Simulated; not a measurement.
AlN: geometry relaxation (part 1 of 2)

System: AlN (4 atoms in the cell).
Method: DFT r2SCAN, scalar-relativistic, plane waves, PAW, no spin polarisation.

The structure derives from a Materials Project entry. It belongs to a series of runs on one base structure; here: a zone-boundary wave of random shape, sigma 0.25 A; relaxed back. Figures and captions count atoms from 1; the log counts them from 0 in places.

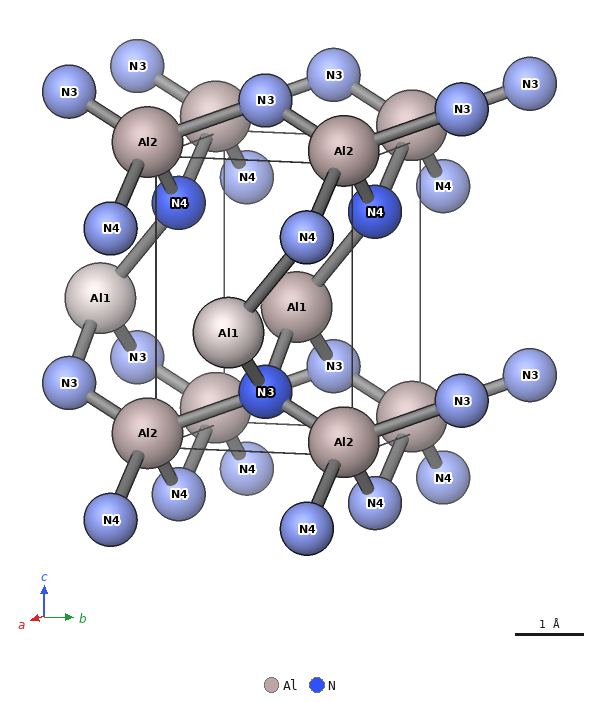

*The input geometry (ball-and-stick view of the cell of the calculation, seen slightly off an axis; neighbours outside the cell are drawn fainter; atoms are numbered from 1 in the order of the input).*

## Input file
```yaml
crystal:
  lattice:
    - [0.0, -2.1849006274, -2.1849006274]
    - [0.0, 2.1849006274, -2.1849006274]
    - [4.3698012547, 0.0, 0.0]
  atoms:
    - { symbol: Al, position: [0.4946778441, 0.5411938138, 0.45319497] }
    - { symbol: Al, position: [0.0053221559, -0.0411938138, 0.04680503] }
    - { symbol: "N", position: [-0.0774770796, 0.5307074482, 0.1994796036] }
    - { symbol: "N", position: [0.5774770796, -0.0307074482, 0.8005203964] }
basis:
  ecutwfc: 500
kpoints:
  mp_grid: { grid: [8, 8, 6] }
hamiltonian:
  xc: r2scan
scf:
  occupations: { method: gaussian, width: 0.05 }
output:
  forces: true
  stress: true
  eigenvalues: true
relax:
  adjacent_minimum: "off"
  f_tol: 0.01
  max_steps: 80
```

Run on 1 thread of Intel Xeon (Granite Rapids), 176 GiB of memory available, shared host.

Launched with:
```bash
dft run input.yaml --threads 1 --pin off --max-ram 2560MiB --backend cpu --events-out ev --progress --plain --runs-dir out
```

## Output
```
Warning: output.stress: scf.convergence.dr2_threshold = 1e-7 eV (the SCF's general default) is looser than the 4e-10 eV advised for a printed stress (1e-10 eV for each atom of the cell: 4). What an SCF threshold leaves in a stress goes as its square root, and in the free energy as the threshold itself, and one threshold admits the most on a small cell: of the crystals measured, under no hybrid functional and no lock of the moments, on runs that ended without the residual-converged pass, on stresses that held no estimate of that error, the worst erred by over 100 MPa in a component at 1e-7 eV an atom and by under 5 at 1e-10. Every solve of this run answers to scf.convergence.dr2_threshold, and the tensor of one is reported: a single SCF on the reported geometry and on this run's grids (its basis.xc_grid and basis.ecutrho_ratio typed), with scf.convergence.dr2_threshold at 4e-10 eV or tighter, prints it and tightens no other solve. Else set scf.convergence.dr2_threshold to 4e-10 eV or tighter. The threshold is an SCF's pass mark: one that does not reach it within its budget of iterations ends unconverged, or closes short of it on a stop that the run arms, and scf.convergence.dr2_threshold's page says what that costs each kind of run
Engine: dft, x86_64-unknown-linux-gnu
Pseudopotentials: kind: paw
Pseudopotential: Al, paw, valence charge 3, recommended cutoff 500 eV (meta_gga), Al.paw
Pseudopotential: N, paw, valence charge 5, recommended cutoff 500 eV (meta_gga), N.paw
Functional definition: r2SCAN
  parameter k0 = 0.174
  parameter k1 = 0.065
  parameter a1 = 4.9479
  exchange = r2scan_x(k0 = k0, k1 = k1, a1 = a1)
  correlation = r2scan_c
Crystal: 4 atoms, lattice volume = 41.721 Å³
Basis set: ecut = 500 eV, 1055 PW (Γ), exchange–correlation on 96×96×128 points (64 copies of the dense FFT grid, shifted against one another)
Bands: 12, of which v1, the nominal top of the filled ones, is band 8 counted from 1 (7 counted from 0)
Symmetry: 1 space group operations
Space group: P1 (ITA 1), of the structure as read, at distance tolerance 3.5e-5 Å
k-points: 196 of 384 (time reversal used)
Non-local potential: Al, projectors of the file, l = 0: 2, l = 1: 2, l = 2: 1
Non-local potential: N, projectors of the file, l = 0: 2, l = 1: 2, l = 2: 1
PAW form: soft (Blöchl's): semilocal exchange-correlation on the pseudo side does not see the compensation charge
PAW frozen core: Al, regenerated for the run's functional (the file was generated under x = pbe(κ = 0.804, μ = 0.2195149727645171), c = pbe(β = 0.06672455060314922))
PAW frozen core: N, regenerated for the run's functional (the file was generated under x = pbe(κ = 0.804, μ = 0.2195149727645171), c = pbe(β = 0.06672455060314922))
PAW one-centre angular grid: Al, 302 points (default); XC on 160 Gauss nodes
PAW one-centre angular grid: N, 302 points (default); XC on 160 Gauss nodes
Initial density: superposition of atomic densities (neutral atoms: chi_scale 0, normalization atom), corrected by the library's trained network
Initial wavefunctions: pseudopotential atomic-orbital guess
Functional: x = r2scan, c = r2scan; τ floored in thin density (d = 2e-4 eV/Å³)
SCF iter   1: F=—  HF=-1851.841208 eV  |F-HF|=—  |Δ(HF+E_count)|=         —  Δρ=1.16e-2  dr2=7.37e-2  dr2_τ=4.03e-1  ethr=1.77e-3  ⟨swp⟩=6.0  Hψ=16726  notcnv=0
preconditioner: auto → none  [insulator: Δε(μ)=0.807 eV  Ē_g=13.280 eV  σ=0.050 eV  W_gap=1.00  n_scr=6 (ndim 8)  ℏωp=23.0 eV  f_vac=0.000  D(μ)=0.00/eV (n_scr^D=0)  ε∞_Penn≈4.0]
SCF iter   2: F=—  HF=-1851.968575 eV  |F-HF|=—  |Δ(HF+E_count)|=   1.27e-1  Δρ=9.34e-3  dr2=2.80e-2  dr2_τ=4.30e-3  ethr=4.60e-4  ⟨swp⟩=2.2  Hψ=6313  notcnv=0
SCF iter   3: F=—  HF=-1851.963925 eV  |F-HF|=—  |Δ(HF+E_count)|=   4.65e-3  Δρ=3.97e-3  dr2=3.73e-3  dr2_τ=3.87e-4  ethr=1.75e-4  ⟨swp⟩=2.1  Hψ=3844  notcnv=0
SCF iter   4: F=—  HF=-1851.963812 eV  |F-HF|=—  |Δ(HF+E_count)|=   1.13e-4  Δρ=1.22e-3  dr2=4.10e-4  dr2_τ=7.24e-5  ethr=2.33e-5  ⟨swp⟩=2.7  Hψ=3681  notcnv=0
SCF iter   5: F=—  HF=-1851.963789 eV  |F-HF|=—  |Δ(HF+E_count)|=   2.33e-5  Δρ=2.68e-4  dr2=2.75e-5  dr2_τ=2.21e-6  ethr=2.56e-6  ⟨swp⟩=2.2  Hψ=3898  notcnv=0
SCF iter   6: F=—  HF=-1851.963788 eV  |F-HF|=—  |Δ(HF+E_count)|=   4.39e-7  Δρ=9.97e-5  dr2=2.50e-6  dr2_τ=5.38e-7  ethr=1.72e-7  ⟨swp⟩=2.0  Hψ=3727  notcnv=0
SCF iter   7: F=-1851.963791 eV  HF=-1851.963790 eV  |F-HF|=7.76e-7  |Δ(HF+E_count)|=   1.76e-6  Δρ=4.22e-5  dr2=3.80e-7  dr2_τ=1.54e-8  ethr=1.56e-8  ⟨swp⟩=5.1  Hψ=11675  notcnv=0
SCF 1 converged in 7 iterations: F = -1851.963791 eV  dr2 = 3.80e-7
  greatest PAW one-centre occupation: 0.828 electrons in one spin orbital (limit 2), on the N atom at site 2 (counted from 0), in its partial waves of l = 0
relax step   1: F+E_penalty+E_count = -1851.96379079 eV  Δ(F+E_penalty+E_count) = +0.000e0 eV  max|allowed force component| = 1.128e1 eV/Å  Δτ_max = 0.0000 Å  (7 SCF iters, dr2 threshold 2.50e-6 eV, accepted)
Initial density: handed on by an earlier stage of this run
Initial wavefunctions: those handed on with the density
SCF iter   1: F=—  HF=-1855.580626 eV  |F-HF|=—  |Δ(HF+E_count)|=         —  Δρ=3.78e-2  dr2=6.15e-1  dr2_τ=1.21e0  ethr=3.10e-3  ⟨swp⟩=5.6  Hψ=13802  notcnv=0
preconditioner: auto → none  [insulator: Δε(μ)=2.822 eV  Ē_g=13.753 eV  σ=0.050 eV  W_gap=1.00  n_scr=6 (ndim 8)  ℏωp=23.0 eV  f_vac=0.000  D(μ)=0.00/eV (n_scr^D=0)  ε∞_Penn≈3.8]
SCF iter   2: F=—  HF=-1855.481805 eV  |F-HF|=—  |Δ(HF+E_count)|=   9.88e-2  Δρ=1.48e-2  dr2=7.98e-2  dr2_τ=1.69e-2  ethr=3.10e-3  ⟨swp⟩=2.7  Hψ=5966  notcnv=0
SCF iter   3: F=—  HF=-1855.471716 eV  |F-HF|=—  |Δ(HF+E_count)|=   1.01e-2  Δρ=8.50e-3  dr2=2.08e-2  dr2_τ=3.66e-3  ethr=4.99e-4  ⟨swp⟩=2.6  Hψ=4469  notcnv=0
SCF iter   4: F=—  HF=-1855.471339 eV  |F-HF|=—  |Δ(HF+E_count)|=   3.77e-4  Δρ=3.35e-3  dr2=2.50e-3  dr2_τ=1.94e-4  ethr=1.30e-4  ⟨swp⟩=2.7  Hψ=5455  notcnv=0
SCF iter   5: F=—  HF=-1855.471917 eV  |F-HF|=—  |Δ(HF+E_count)|=   5.78e-4  Δρ=9.43e-4  dr2=1.77e-4  dr2_τ=1.21e-5  ethr=1.56e-5  ⟨swp⟩=2.1  Hψ=3555  notcnv=0
SCF iter   6: F=—  HF=-1855.472002 eV  |F-HF|=—  |Δ(HF+E_count)|=   8.48e-5  Δρ=1.82e-4  dr2=8.59e-6  dr2_τ=1.83e-6  ethr=6.25e-7  ⟨swp⟩=4.5  Hψ=12473  notcnv=0
SCF iter   7: F=-1855.472005 eV  HF=-1855.472004 eV  |F-HF|=3.02e-7  |Δ(HF+E_count)|=   2.38e-6  Δρ=5.65e-5  dr2=4.65e-7  dr2_τ=6.86e-8  ethr=5.37e-8  ⟨swp⟩=5.8  Hψ=10807  notcnv=0
SCF 2 converged in 7 iterations: F = -1855.472005 eV  dr2 = 4.65e-7
  greatest PAW one-centre occupation: 0.807 electrons in one spin orbital (limit 2), on the N atom at site 2 (counted from 0), in its partial waves of l = 0
relax step   2: F+E_penalty+E_count = -1855.47200474 eV  Δ(F+E_penalty+E_count) = -3.508e0 eV  max|allowed force component| = 5.181e0 eV/Å  Δτ_max = 0.1780 Å  (7 SCF iters, dr2 threshold 1.00e-4 eV, accepted)
SCF iter   1: F=—  HF=-1857.048969 eV  |F-HF|=—  |Δ(HF+E_count)|=         —  Δρ=3.65e-2  dr2=7.97e-1  dr2_τ=1.61e0  ethr=3.10e-3  ⟨swp⟩=5.3  Hψ=13440  notcnv=0
preconditioner: auto → none  [insulator: Δε(μ)=3.753 eV  Ē_g=14.156 eV  σ=0.050 eV  W_gap=1.00  n_scr=6 (ndim 8)  ℏωp=23.0 eV  f_vac=0.000  D(μ)=0.00/eV (n_scr^D=0)  ε∞_Penn≈3.6]
SCF iter   2: F=—  HF=-1856.876554 eV  |F-HF|=—  |Δ(HF+E_count)|=   1.72e-1  Δρ=1.07e-2  dr2=4.19e-2  dr2_τ=7.10e-3  ethr=3.10e-3  ⟨swp⟩=2.6  Hψ=5850  notcnv=0
SCF iter   3: F=—  HF=-1856.871785 eV  |F-HF|=—  |Δ(HF+E_count)|=   4.77e-3  Δρ=5.83e-3  dr2=9.31e-3  dr2_τ=1.33e-3  ethr=2.62e-4  ⟨swp⟩=2.4  Hψ=4424  notcnv=0
SCF iter   4: F=—  HF=-1856.872767 eV  |F-HF|=—  |Δ(HF+E_count)|=   9.82e-4  Δρ=2.56e-3  dr2=1.89e-3  dr2_τ=3.23e-4  ethr=5.82e-5  ⟨swp⟩=2.6  Hψ=4556  notcnv=0
SCF iter   5: F=—  HF=-1856.872817 eV  |F-HF|=—  |Δ(HF+E_count)|=   4.99e-5  Δρ=7.66e-4  dr2=1.25e-4  dr2_τ=1.74e-5  ethr=1.18e-5  ⟨swp⟩=2.5  Hψ=3540  notcnv=0
SCF iter   6: F=—  HF=-1856.872882 eV  |F-HF|=—  |Δ(HF+E_count)|=   6.54e-5  Δρ=1.45e-4  dr2=5.03e-6  dr2_τ=8.67e-7  ethr=6.25e-7  ⟨swp⟩=3.4  Hψ=12269  notcnv=0
SCF iter   7: F=-1856.872883 eV  HF=-1856.872883 eV  |F-HF|=1.08e-7  |Δ(HF+E_count)|=   9.52e-7  Δρ=4.72e-5  dr2=4.25e-7  dr2_τ=6.20e-8  ethr=3.14e-8  ⟨swp⟩=5.0  Hψ=9833  notcnv=0
SCF 3 converged in 7 iterations: F = -1856.872883 eV  dr2 = 4.25e-7
  greatest PAW one-centre occupation: 0.794 electrons in one spin orbital (limit 2), on the N atom at site 2 (counted from 0), in its partial waves of l = 0
relax step   3: F+E_penalty+E_count = -1856.87288320 eV  Δ(F+E_penalty+E_count) = -1.401e0 eV  max|allowed force component| = 1.801e-1 eV/Å  Δτ_max = 0.2000 Å  (7 SCF iters, dr2 threshold 1.00e-4 eV, accepted)
SCF iter   1: F=—  HF=-1856.874493 eV  |F-HF|=—  |Δ(HF+E_count)|=         —  Δρ=1.01e-3  dr2=4.54e-4  dr2_τ=1.20e-3  ethr=5.61e-5  ⟨swp⟩=2.1  Hψ=7770  notcnv=0
preconditioner: auto → none  [insulator: Δε(μ)=3.939 eV  Ē_g=14.223 eV  σ=0.050 eV  W_gap=1.00  n_scr=6 (ndim 8)  ℏωp=23.0 eV  f_vac=0.000  D(μ)=0.00/eV (n_scr^D=0)  ε∞_Penn≈3.6]
SCF iter   2: F=—  HF=-1856.874351 eV  |F-HF|=—  |Δ(HF+E_count)|=   1.42e-4  Δρ=3.53e-4  dr2=4.31e-5  dr2_τ=1.94e-6  ethr=2.84e-6  ⟨swp⟩=2.0  Hψ=5037  notcnv=0
SCF iter   3: F=-1856.874345 eV  HF=-1856.874345 eV  |F-HF|=1.35e-7  |Δ(HF+E_count)|=   5.89e-6  Δρ=8.83e-5  dr2=1.70e-6  dr2_τ=1.45e-7  ethr=1.27e-8  ⟨swp⟩=4.0  Hψ=12597  notcnv=0
SCF 4 converged in 3 iterations: F = -1856.874345 eV  dr2 = 1.70e-6
  greatest PAW one-centre occupation: 0.794 electrons in one spin orbital (limit 2), on the N atom at site 3 (counted from 0), in its partial waves of l = 0
relax step   4: F+E_penalty+E_count = -1856.87434546 eV  Δ(F+E_penalty+E_count) = -1.462e-3 eV  max|allowed force component| = 3.356e-3 eV/Å  Δτ_max = 0.0071 Å  (3 SCF iters, dr2 threshold 2.03e-6 eV, accepted)
iter 1 solved again at ethr=1.06e-8 eV; its pass at ethr=3.10e-3 eV (dr2=1.70e-6 eV) is discarded
```

Run time: the r2SCAN relaxation behind this (4 atoms in its input) took 74 s on one thread of Intel Xeon 6975P-C (Granite Rapids). The machine was shared, and the program was a development build.
